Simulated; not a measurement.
# AlBH+ (singlet): correlated methods under varied settings

What do other methods and options give for AlBH+ (singlet) at this geometry, and how long do they take?

Program: an electronic-structure code, Gaussian basis. Level of theory: the settings change from run to run. These are calculated values, not measurements.

21 further runs of the same task are left out: 4 for a known fault of the program, 6 that didn't finish, 11 set aside as unsound or not needed. Runs told in other sessions of the task aren't counted.

**1. What is computed**

The geometry is a PBE0/def2-TZVP stationary point (not a proven minimum) of the parent state, kept for this charge and spin.

3 atoms, charge 1, spin multiplicity 1.

Atoms are counted from 1 here; the program's logs count them from 0.

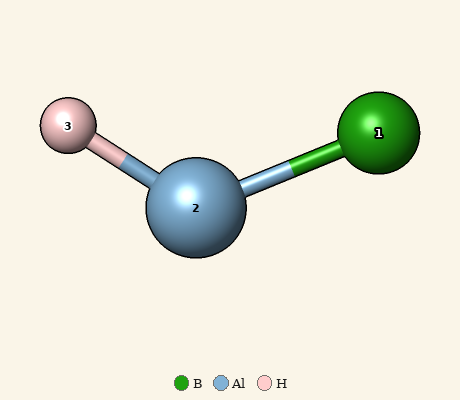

The structure; boron green, aluminium light blue, hydrogen pink; atoms are numbered from 1 in the order of the file.

**2. CCSDT on RHF/6-31G**

Input file in.yaml:

```yaml
crystal:
  periodic: [false, false, false]
  atoms:
    - {symbol: B, position_ang: [0.000000, -0.138799, 1.515922]}
    - {symbol: Al, position_ang: [0.000000, 0.096806, -0.547327]}
    - {symbol: H, position_ang: [0.000000, -1.102664, -1.608146]}
basis:
  gaussian: {orbitals: 6-31G}
total_charge: 1
magnetization: {spin_polarized: false}
correlation: {method: ccsdt, electrons: outside_noble_gas, diis_vectors: 12}
scf: {lower_state_search: full}
output: {forces: true}
```

Started as:

```
$ dft run in.yaml --threads 1 --pin off --events-out ev --progress --plain --max-ram 2393MiB
```

What it wrote:

```text
Functional definition: HF
  name "HF"
  cite "Fock, Z. Phys. 61, 126 (1930) doi:10.1007/BF01340294"
  parent pbe
  exchange = exact_x
  correlation = 0
508 factors; integrals over basis functions are off by at most 1.5e-7 eV
mean field evaluation 1: about -7256.3850 eV, gradient 8.1e0 eV
mean field evaluation 2: about -7256.3857 eV, gradient 8.1e0 eV
mean field evaluation 4: about -7257.0022 eV, gradient 9.6e-1 eV
mean field evaluation 8: about -7257.0162 eV, gradient 2.5e-3 eV
mean field evaluation 16: about -7257.0157 eV, gradient 2.8e-1 eV
mean field evaluation 32: about -7248.8997 eV, gradient 1.5e1 eV
mean field evaluation 64: about -7253.9562 eV, gradient 2.8e-1 eV
mean field evaluation 96: about -7232.1189 eV, gradient 3.1e1 eV
mean field evaluation 128: about -7230.9162 eV, gradient 3.2e1 eV
mean field -7257.01616171 eV, -266.6904249607 hartree, gradient 2.5e-6 eV, S^2 0.000000; 5 other end points of the search recorded, 0 dependent functions left out; unrestricted orbitals would lower it
determinant -7257.01616171 eV, -266.6904249607 hartree, with singles and doubles -7259.99629059 eV, -266.7999426769 hartree
determinant -7254.13188900 eV, -266.5844298937 hartree, with singles and doubles -7256.90219659 eV, -266.6862368199 hartree
determinant -7253.95601345 eV, -266.5779665865 hartree, with singles and doubles -7256.73772694 eV, -266.6801926715 hartree
6 core orbitals not correlated: weight in the atoms' cores, before any rotation towards them, 1.000 or more for the frozen orbitals, at most 0.000 for the correlated occupied ones
reference -7257.01616171 eV, -266.6904249607 hartree; 3, 3 occupied and 15, 15 virtual orbitals, 508 factors
second order -1.83468875 eV of doubles, -0.00000000 eV of singles
cycle   1  -2.41448169 eV  change   -5.8e-1 eV  update   1.1e-1
cycle   2  -2.93513901 eV  change   -5.2e-1 eV  update   6.5e-2
cycle   3  -3.06013475 eV  change   -1.2e-1 eV  update   3.1e-2
cycle   4  -3.05848356 eV  change    1.7e-3 eV  update   1.5e-2
cycle   5  -3.07941862 eV  change   -2.1e-2 eV  update   7.1e-3
cycle   6  -3.07544640 eV  change    4.0e-3 eV  update   3.2e-3
cycle   7  -3.07124524 eV  change    4.2e-3 eV  update   1.8e-3
cycle   8  -3.07329416 eV  change   -2.0e-3 eV  update   1.0e-3
cycle   9  -3.07498499 eV  change   -1.7e-3 eV  update   5.0e-4
cycle  10  -3.07392988 eV  change    1.1e-3 eV  update   2.8e-4
cycle  11  -3.07382591 eV  change    1.0e-4 eV  update   1.5e-4
cycle  12  -3.07408391 eV  change   -2.6e-4 eV  update   1.0e-4
cycle  13  -3.07404952 eV  change    3.4e-5 eV  update   7.0e-5
cycle  14  -3.07395225 eV  change    9.7e-5 eV  update   4.5e-5
cycle  15  -3.07395924 eV  change   -7.0e-6 eV  update   2.2e-5
cycle  16  -3.07397379 eV  change   -1.5e-5 eV  update   1.1e-5
cycle  17  -3.07398173 eV  change   -7.9e-6 eV  update   5.1e-6
cycle  18  -3.07398177 eV  change   -4.3e-8 eV  update   2.6e-6
cycle  19  -3.07398061 eV  change    1.2e-6 eV  update   1.1e-6
cycle  20  -3.07398039 eV  change    2.2e-7 eV  update   4.7e-7
the calculation of the forces begins
mean field evaluation 160: about -7257.0162 eV, gradient 2.5e-6 eV
Total energy: -7260.09014210 eV, -266.8033916563 hartree
Atom 0 at     0.000000    -0.138799     1.515922 Å, force    -0.000000    -0.354079     3.269714 eV/Å
Atom 1 at     0.000000     0.096806    -0.547327 Å, force     0.000000     0.577915    -3.038562 eV/Å
Atom 2 at     0.000000    -1.102664    -1.608146 Å, force    -0.000000    -0.223836    -0.231151 eV/Å
Dipole moment:    -0.000000     0.212140     0.189808 e Å
```

Run time: 1.2 s. Hardware: 1 thread of Arm Neoverse V1, shared host.

From the report: correlation -3.0740 eV; T1 0.047; largest double amplitude 0.24.

**3. BCCD(T) on RHF/cc-pVTZ**

Input file in.yaml:

```yaml
crystal:
  periodic: [false, false, false]
  atoms:
    - {symbol: B, position_ang: [0.000000, -0.138799, 1.515922]}
    - {symbol: Al, position_ang: [0.000000, 0.096806, -0.547327]}
    - {symbol: H, position_ang: [0.000000, -1.102664, -1.608146]}
basis:
  gaussian: {orbitals: cc-pVTZ}
total_charge: 1
magnetization: {spin_polarized: false}
correlation: {method: bccd_t, electrons: outside_noble_gas, diis_vectors: 1}
output: {forces: true}
```

Launched as before.

What it wrote:

```text
Functional definition: HF
  name "HF"
  cite "Fock, Z. Phys. 61, 126 (1930) doi:10.1007/BF01340294"
  parent pbe
  exchange = exact_x
  correlation = 0
474 factors; integrals over basis functions are off by at most 1.1e-3 eV
mean field evaluation 1: about -7257.7589 eV, gradient 8.6e0 eV
mean field evaluation 2: about -7257.7595 eV, gradient 8.6e0 eV
mean field evaluation 4: about -7258.3561 eV, gradient 9.4e-1 eV
mean field evaluation 8: about -7258.3698 eV, gradient 3.3e-4 eV
mean field evaluation 16: about -7258.3681 eV, gradient 3.6e-1 eV
mean field evaluation 32: about -7258.0330 eV, gradient 4.1e0 eV
mean field evaluation 64: about -7250.9736 eV, gradient 1.9e1 eV
mean field evaluation 96: about -7255.4171 eV, gradient 2.6e-4 eV
mean field evaluation 128: about -7255.6075 eV, gradient 3.3e-3 eV
mean field evaluation 160: about -7258.3698 eV, gradient 2.8e-4 eV
mean field -7258.36976148 eV, -266.7401688346 hartree, gradient 1.6e-6 eV, S^2 0.000000; 6 other end points of the search recorded, 0 dependent functions left out; unrestricted orbitals would lower it
determinant -7258.36976148 eV, -266.7401688346 hartree, with singles and doubles -7262.74150698 eV, -266.9008275185 hartree
determinant -7255.60754469 eV, -266.6386592398 hartree, with singles and doubles -7259.88899412 eV, -266.7959996045 hartree
determinant -7255.41712078 eV, -266.6316612901 hartree, with singles and doubles -7259.63430663 eV, -266.7866400116 hartree
6 core orbitals not correlated: weight in the atoms' cores, before any rotation towards them, 1.000 or more for the frozen orbitals, at most 0.000 for the correlated occupied ones
reference -7258.36976148 eV, -266.7401688346 hartree; 3, 3 occupied and 69, 69 virtual orbitals, 474 factors
second order -3.16341133 eV of doubles, -0.00000000 eV of singles
cycle   1  -4.22163502 eV  change   -1.6e-1 eV  update   3.3e-2
cycle   2  -4.23479691 eV  change   -1.3e-2 eV  update   7.7e-3
cycle   3  -4.23723486 eV  change   -2.4e-3 eV  update   3.1e-3
cycle   4  -4.23850141 eV  change   -1.3e-3 eV  update   1.9e-3
cycle   5  -4.23963967 eV  change   -1.1e-3 eV  update   1.1e-3
cycle   6  -4.23983909 eV  change   -2.0e-4 eV  update   8.4e-4
cycle   7  -4.24030303 eV  change   -4.6e-4 eV  update   5.2e-4
cycle   8  -4.24035134 eV  change   -4.8e-5 eV  update   4.3e-4
cycle   9  -4.24056693 eV  change   -2.2e-4 eV  update   2.8e-4
cycle  10  -4.24057369 eV  change   -6.8e-6 eV  update   2.3e-4
cycle  11  -4.24067677 eV  change   -1.0e-4 eV  update   1.5e-4
cycle  12  -4.24067368 eV  change    3.1e-6 eV  update   1.3e-4
cycle  13  -4.24072497 eV  change   -5.1e-5 eV  update   9.0e-5
cycle  14  -4.24071994 eV  change    5.0e-6 eV  update   7.7e-5
cycle  15  -4.24074647 eV  change   -2.7e-5 eV  update   5.4e-5
cycle  16  -4.24074167 eV  change    4.8e-6 eV  update   4.7e-5
cycle  17  -4.24075568 eV  change   -1.4e-5 eV  update   3.4e-5
cycle  18  -4.24075197 eV  change    3.7e-6 eV  update   2.9e-5
cycle  19  -4.24075982 eV  change   -7.8e-6 eV  update   2.1e-5
cycle  20  -4.24075674 eV  change    3.1e-6 eV  update   1.9e-5
cycle  21  -4.24076107 eV  change   -4.3e-6 eV  update   1.4e-5
cycle  22  -4.24075897 eV  change    2.1e-6 eV  update   1.2e-5
cycle  23  -4.24076141 eV  change   -2.4e-6 eV  update   9.3e-6
cycle  24  -4.24076006 eV  change    1.4e-6 eV  update   8.2e-6
cycle  25  -4.24076095 eV  change   -8.9e-7 eV  update   6.3e-6
cycle  26  -4.24075987 eV  change    1.1e-6 eV  update   5.6e-6
cycle  27  -4.24076096 eV  change   -1.1e-6 eV  update   4.3e-6
cycle  28  -4.24075999 eV  change    9.7e-7 eV  update   3.8e-6
cycle  29  -4.24076063 eV  change   -6.4e-7 eV  update   3.0e-6
cycle  30  -4.24075992 eV  change    7.1e-7 eV  update   2.6e-6
cycle  31  -4.24076022 eV  change   -3.0e-7 eV  update   2.1e-6
cycle  32  -4.24075975 eV  change    4.7e-7 eV  update   1.8e-6
cycle  33  -4.24075986 eV  change   -1.0e-7 eV  update   1.4e-6
perturbative correction -0.17230129 eV, -0.0063319558 hartree
the calculation of the forces begins
Total energy: -7262.78282263 eV, -266.9023458407 hartree
Atom 0 at     0.000000    -0.138799     1.515922 Å, force    -0.000000    -0.250794     2.720406 eV/Å
Atom 1 at     0.000000     0.096806    -0.547327 Å, force     0.000000    -0.043899    -2.878082 eV/Å
Atom 2 at     0.000000    -1.102664    -1.608146 Å, force    -0.000000     0.294693     0.157675 eV/Å
Dipole moment:    -0.000000     0.291644     0.070470 e Å
```

It took 7.5 s on 1 thread of Arm Neoverse V1, shared host; peak memory 0.27 GiB.

From the report: correlation -4.4131 eV; largest double amplitude 0.18.

**4. BCCD(T) on RHF/cc-pVTZ**

Edit in.yaml of step 3 so:

```diff
@@ -10,3 +10,3 @@
 magnetization: {spin_polarized: false}
-correlation: {method: bccd_t, electrons: outside_noble_gas, diis_vectors: 1}
-output: {forces: true}
+correlation: {method: bccd_t, electrons: outside_noble_gas}
+accuracy: high
```

The command is unchanged.

What it wrote:

```text
Functional definition: HF
  name "HF"
  cite "Fock, Z. Phys. 61, 126 (1930) doi:10.1007/BF01340294"
  parent pbe
  exchange = exact_x
  correlation = 0
1189 factors; integrals over basis functions are off by at most 3.6e-9 eV
mean field evaluation 1: about -7257.7589 eV, gradient 8.6e0 eV
mean field evaluation 2: about -7257.7596 eV, gradient 8.6e0 eV
mean field evaluation 4: about -7258.3561 eV, gradient 9.4e-1 eV
mean field evaluation 8: about -7258.3698 eV, gradient 3.2e-4 eV
mean field evaluation 16: about -7258.3556 eV, gradient 9.4e-1 eV
mean field evaluation 32: about -7252.2641 eV, gradient 1.7e1 eV
mean field evaluation 64: about -7251.4241 eV, gradient 2.5e1 eV
mean field evaluation 96: about -7255.4230 eV, gradient 2.7e-1 eV
mean field evaluation 128: about -7255.5648 eV, gradient 1.8e0 eV
mean field evaluation 160: about -7258.3626 eV, gradient 4.0e-1 eV
mean field -7258.36976418 eV, -266.7401689338 hartree, gradient 4.0e-8 eV, S^2 0.000000; 6 other end points of the search recorded, 0 dependent functions left out; unrestricted orbitals would lower it
determinant -7258.36976418 eV, -266.7401689338 hartree, with singles and doubles -7262.74152652 eV, -266.9008282367 hartree
determinant -7255.60754892 eV, -266.6386593954 hartree, with singles and doubles -7259.88902190 eV, -266.7960006255 hartree
determinant -7255.41712441 eV, -266.6316614237 hartree, with singles and doubles -7259.63426885 eV, -266.7866386234 hartree
6 core orbitals not correlated: weight in the atoms' cores, before any rotation towards them, 1.000 or more for the frozen orbitals, at most 0.000 for the correlated occupied ones
reference -7258.36976418 eV, -266.7401689338 hartree; 3, 3 occupied and 69, 69 virtual orbitals, 1189 factors
second order -3.16343012 eV of doubles, -0.00000000 eV of singles
cycle   1  -4.22162330 eV  change   -1.6e-1 eV  update   3.3e-2
cycle   2  -4.23479548 eV  change   -1.3e-2 eV  update   7.7e-3
cycle   3  -4.23794861 eV  change   -3.2e-3 eV  update   3.1e-3
cycle   4  -4.23920481 eV  change   -1.3e-3 eV  update   1.7e-3
cycle   5  -4.24048525 eV  change   -1.3e-3 eV  update   8.0e-4
cycle   6  -4.24075852 eV  change   -2.7e-4 eV  update   4.8e-4
cycle   7  -4.24078930 eV  change   -3.1e-5 eV  update   2.0e-4
cycle   8  -4.24079975 eV  change   -1.0e-5 eV  update   1.0e-4
cycle   9  -4.24077983 eV  change    2.0e-5 eV  update   5.5e-5
cycle  10  -4.24076055 eV  change    1.9e-5 eV  update   3.0e-5
cycle  11  -4.24075898 eV  change    1.6e-6 eV  update   1.8e-5
cycle  12  -4.24075723 eV  change    1.7e-6 eV  update   1.0e-5
cycle  13  -4.24076029 eV  change   -3.1e-6 eV  update   5.9e-6
cycle  14  -4.24075951 eV  change    7.8e-7 eV  update   3.2e-6
cycle  15  -4.24075840 eV  change    1.1e-6 eV  update   1.8e-6
cycle  16  -4.24075819 eV  change    2.1e-7 eV  update   9.2e-7
cycle  17  -4.24075771 eV  change    4.9e-7 eV  update   4.9e-7
cycle  18  -4.24075745 eV  change    2.6e-7 eV  update   2.5e-7
cycle  19  -4.24075741 eV  change    3.7e-8 eV  update   1.3e-7
cycle  20  -4.24075736 eV  change    4.9e-8 eV  update   6.7e-8
cycle  21  -4.24075734 eV  change    2.4e-8 eV  update   5.8e-8
cycle  22  -4.24075737 eV  change   -3.1e-8 eV  update   8.4e-8
cycle  23  -4.24075699 eV  change    3.7e-7 eV  update   1.8e-7
cycle  24  -4.24075693 eV  change    6.8e-8 eV  update   8.6e-8
cycle  25  -4.24075689 eV  change    3.4e-8 eV  update   4.6e-8
cycle  26  -4.24075687 eV  change    1.9e-8 eV  update   3.2e-8
cycle  27  -4.24075687 eV  change    6.2e-9 eV  update   2.6e-8
cycle  28  -4.24075686 eV  change    8.1e-9 eV  update   2.3e-8
cycle  29  -4.24075685 eV  change    1.3e-8 eV  update   1.9e-8
cycle  30  -4.24075683 eV  change    1.5e-8 eV  update   1.5e-8
cycle  31  -4.24075681 eV  change    2.6e-8 eV  update   1.1e-8
cycle  32  -4.24075680 eV  change    1.2e-9 eV  update   5.2e-9
cycle  33  -4.24075680 eV  change  -2.8e-10 eV  update   2.9e-9
cycle  34  -4.24075681 eV  change  -9.3e-10 eV  update   1.4e-9
cycle  35  -4.24075681 eV  change  -4.9e-10 eV  update  4.8e-10
perturbative correction -0.17230148 eV, -0.0063319626 hartree
Total energy: -7262.78282246 eV, -266.9023458346 hartree
```

It took 6.5 s on 1 thread of Arm Neoverse V1, shared host; peak memory 0.32 GiB.

From the report: correlation -4.4131 eV; largest double amplitude 0.18.

**5. MRCISD+Q(4,5)/6-31G***

Input file in.yaml:

```yaml
crystal:
  periodic: [false, false, false]
  atoms:
    - {symbol: B, position_ang: [0.000000, -0.138799, 1.515922]}
    - {symbol: Al, position_ang: [0.000000, 0.096806, -0.547327]}
    - {symbol: H, position_ang: [0.000000, -1.102664, -1.608146]}
basis:
  gaussian: {orbitals: "6-31G*"}
total_charge: 1
correlation: {method: fic_mrcisd_q, electrons: outside_noble_gas, active_space: {window: {electrons: 4, orbitals: 5}, states: [{multiplicity: 1, weights: [1, 0.5, 1]}]}}
accuracy: high
```

Same command.

What it wrote:

```text
Functional definition: HF
  name "HF"
  cite "Fock, Z. Phys. 61, 126 (1930) doi:10.1007/BF01340294"
  parent pbe
  exchange = exact_x
  correlation = 0
661 factors; integrals over basis functions are off by at most 3.8e-9 eV
mean field evaluation 1: about -7256.8838 eV, gradient 8.7e0 eV
mean field evaluation 2: about -7256.8876 eV, gradient 8.7e0 eV
mean field evaluation 4: about -7257.5600 eV, gradient 1.1e0 eV
mean field evaluation 8: about -7257.5779 eV, gradient 2.2e-4 eV
mean field evaluation 16: about -7255.9720 eV, gradient 5.3e0 eV
mean field evaluation 32: about -7254.7370 eV, gradient 2.1e-1 eV
mean field -7257.57785931 eV, -266.7110669668 hartree, gradient 4.7e-8 eV, S^2 0.000000; 3 other end points of the search recorded, 0 dependent functions left out; unrestricted orbitals would lower it
reference -7257.57785931 eV, -266.7110669668 hartree; 9, 9 occupied and 27, 27 virtual orbitals, 661 factors
state -7259.24955319 eV, -266.7725005836 hartree
state -7257.42882263 eV, -266.7055899696 hartree
state -7257.41550499 eV, -266.7051005555 hartree
contracted CI cycle   1: correlation 0.00000000 eV, 0.0000000000 hartree, residual 9.45e0 eV
contracted CI cycle   2: correlation -1.90013498 eV, -0.0698286724 hartree, residual 2.12e0 eV
contracted CI cycle   3: correlation -2.00193228 eV, -0.0735696542 hartree, residual 7.01e-1 eV
contracted CI cycle   4: correlation -2.01485449 eV, -0.0740445366 hartree, residual 2.94e-1 eV
contracted CI cycle   5: correlation -2.01704670 eV, -0.0741250990 hartree, residual 1.27e-1 eV
contracted CI cycle   6: correlation -2.01744105 eV, -0.0741395911 hartree, residual 4.91e-2 eV
contracted CI cycle   7: correlation -2.01749682 eV, -0.0741416407 hartree, residual 1.77e-2 eV
contracted CI cycle   8: correlation -2.01750395 eV, -0.0741419025 hartree, residual 6.39e-3 eV
contracted CI cycle   9: correlation -2.01750492 eV, -0.0741419384 hartree, residual 2.14e-3 eV
contracted CI cycle  10: correlation -2.01750503 eV, -0.0741419424 hartree, residual 7.14e-4 eV
contracted CI cycle  11: correlation -2.01750504 eV, -0.0741419429 hartree, residual 2.59e-4 eV
contracted CI cycle  12: correlation -2.01750505 eV, -0.0741419429 hartree, residual 9.89e-5 eV
contracted CI cycle  13: correlation -2.01750505 eV, -0.0741419430 hartree, residual 4.04e-5 eV
contracted CI cycle  14: correlation -2.01750505 eV, -0.0741419430 hartree, residual 1.58e-5 eV
contracted CI cycle  15: correlation -2.01750505 eV, -0.0741419430 hartree, residual 6.01e-6 eV
contracted CI cycle  16: correlation -2.01750505 eV, -0.0741419430 hartree, residual 2.13e-6 eV
state -7259.24955319 eV, -266.7725005836 hartree; corrected -7261.38987501 eV, -266.8511559597 hartree
contracted CI cycle   1: correlation 0.00000000 eV, 0.0000000000 hartree, residual 9.52e0 eV
contracted CI cycle   2: correlation -1.99618367 eV, -0.0733583968 hartree, residual 2.37e0 eV
contracted CI cycle   3: correlation -2.13898198 eV, -0.0786061379 hartree, residual 9.24e-1 eV
contracted CI cycle   4: correlation -2.16585242 eV, -0.0795936085 hartree, residual 4.58e-1 eV
contracted CI cycle   5: correlation -2.17176260 eV, -0.0798108036 hartree, residual 2.31e-1 eV
contracted CI cycle   6: correlation -2.17312076 eV, -0.0798607149 hartree, residual 9.44e-2 eV
contracted CI cycle   7: correlation -2.17335174 eV, -0.0798692032 hartree, residual 3.75e-2 eV
contracted CI cycle   8: correlation -2.17338872 eV, -0.0798705622 hartree, residual 1.58e-2 eV
contracted CI cycle   9: correlation -2.17339535 eV, -0.0798708058 hartree, residual 5.85e-3 eV
contracted CI cycle  10: correlation -2.17339627 eV, -0.0798708397 hartree, residual 2.25e-3 eV
contracted CI cycle  11: correlation -2.17339639 eV, -0.0798708442 hartree, residual 8.78e-4 eV
contracted CI cycle  12: correlation -2.17339641 eV, -0.0798708449 hartree, residual 3.43e-4 eV
contracted CI cycle  13: correlation -2.17339641 eV, -0.0798708450 hartree, residual 1.38e-4 eV
contracted CI cycle  14: correlation -2.17339641 eV, -0.0798708450 hartree, residual 5.57e-5 eV
contracted CI cycle  15: correlation -2.17339641 eV, -0.0798708450 hartree, residual 2.05e-5 eV
contracted CI cycle  16: correlation -2.17339641 eV, -0.0798708450 hartree, residual 6.82e-6 eV
contracted CI cycle  17: correlation -2.17339641 eV, -0.0798708450 hartree, residual 2.44e-6 eV
state -7257.42882263 eV, -266.7055899696 hartree; corrected -7259.79712301 eV, -266.7926234035 hartree
contracted CI cycle   1: correlation 0.00000000 eV, 0.0000000000 hartree, residual 9.51e0 eV
contracted CI cycle   2: correlation -2.05572771 eV, -0.0755466001 hartree, residual 2.32e0 eV
contracted CI cycle   3: correlation -2.21771622 eV, -0.0814995680 hartree, residual 1.03e0 eV
contracted CI cycle   4: correlation -2.25456335 eV, -0.0828536748 hartree, residual 5.41e-1 eV
contracted CI cycle   5: correlation -2.26278194 eV, -0.0831557026 hartree, residual 2.46e-1 eV
contracted CI cycle   6: correlation -2.26436405 eV, -0.0832138440 hartree, residual 9.19e-2 eV
contracted CI cycle   7: correlation -2.26458208 eV, -0.0832218566 hartree, residual 3.55e-2 eV
contracted CI cycle   8: correlation -2.26461519 eV, -0.0832230734 hartree, residual 1.42e-2 eV
contracted CI cycle   9: correlation -2.26462078 eV, -0.0832232785 hartree, residual 5.38e-3 eV
contracted CI cycle  10: correlation -2.26462157 eV, -0.0832233075 hartree, residual 2.23e-3 eV
contracted CI cycle  11: correlation -2.26462169 eV, -0.0832233120 hartree, residual 9.19e-4 eV
contracted CI cycle  12: correlation -2.26462171 eV, -0.0832233129 hartree, residual 3.75e-4 eV
contracted CI cycle  13: correlation -2.26462171 eV, -0.0832233130 hartree, residual 1.48e-4 eV
contracted CI cycle  14: correlation -2.26462172 eV, -0.0832233130 hartree, residual 5.74e-5 eV
contracted CI cycle  15: correlation -2.26462172 eV, -0.0832233130 hartree, residual 2.19e-5 eV
contracted CI cycle  16: correlation -2.26462172 eV, -0.0832233130 hartree, residual 8.29e-6 eV
contracted CI cycle  17: correlation -2.26462172 eV, -0.0832233130 hartree, residual 3.05e-6 eV
contracted CI cycle  18: correlation -2.26462172 eV, -0.0832233130 hartree, residual 1.08e-6 eV
contracted CI cycle  19: correlation -2.26462172 eV, -0.0832233130 hartree, residual 3.62e-7 eV
state -7257.41550499 eV, -266.7051005555 hartree; corrected -7259.95866740 eV, -266.7985600502 hartree
Total energy: -7260.49884157 eV, -266.8184110847 hartree
```

It took 1.7 s on 1 thread of Arm Neoverse V1, shared host.

From the report: 52 determinants; active occupations (of the averaged states) 1.91, 1.27, 0.43, 0.27, 0.12.

(Part 1 of 2 ends here.)
